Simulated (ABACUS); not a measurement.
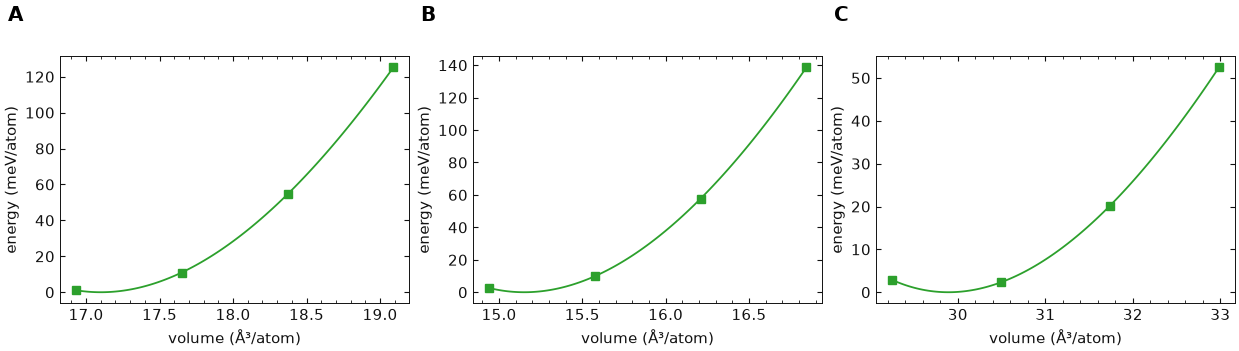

Each panel shows the energy against volume for one of these solids: Bi, Im-3m (No. 229); Mo, Im-3m (No. 229); Ta, Im-3m (No. 229).

How it was computed, with ABACUS 3.10.1: DFT in plane waves or numerical atomic orbitals with pseudopotentials, no spin polarisation; energies at scaled volumes of the given cell, shape and fractions fixed, counted from the fit's minimum, third-order Birch-Murnaghan fit. Level: LDA.

Match the panels to the solids.

Answer. A is Ta (energy from 1 meV/atom to 125 meV/atom, V0 17.1 Å³/atom, B0 210 GPa); B is Mo (energy from 3 meV/atom to 139 meV/atom, V0 15.15 Å³/atom, B0 279 GPa); C is Bi (energy from 2.33 meV/atom to 52.47 meV/atom, V0 29.89 Å³/atom, B0 63.9 GPa).

For Bi, limits of the calculation: spin-orbit coupling left out, heavy elements.

For Mo, limits of the calculation: home made orbitals.

Time and hardware: 14 of the runs behind this (LDA equation of state) took 1.6 to 14 s of wall time each (median 3.7 s), on 4 MPI ranks of various Intel Xeon processors. Launch command of the longest: `OMP_NUM_THREADS=1 mpirun -np 4 abacus > log`. The hosts were shared with other jobs.
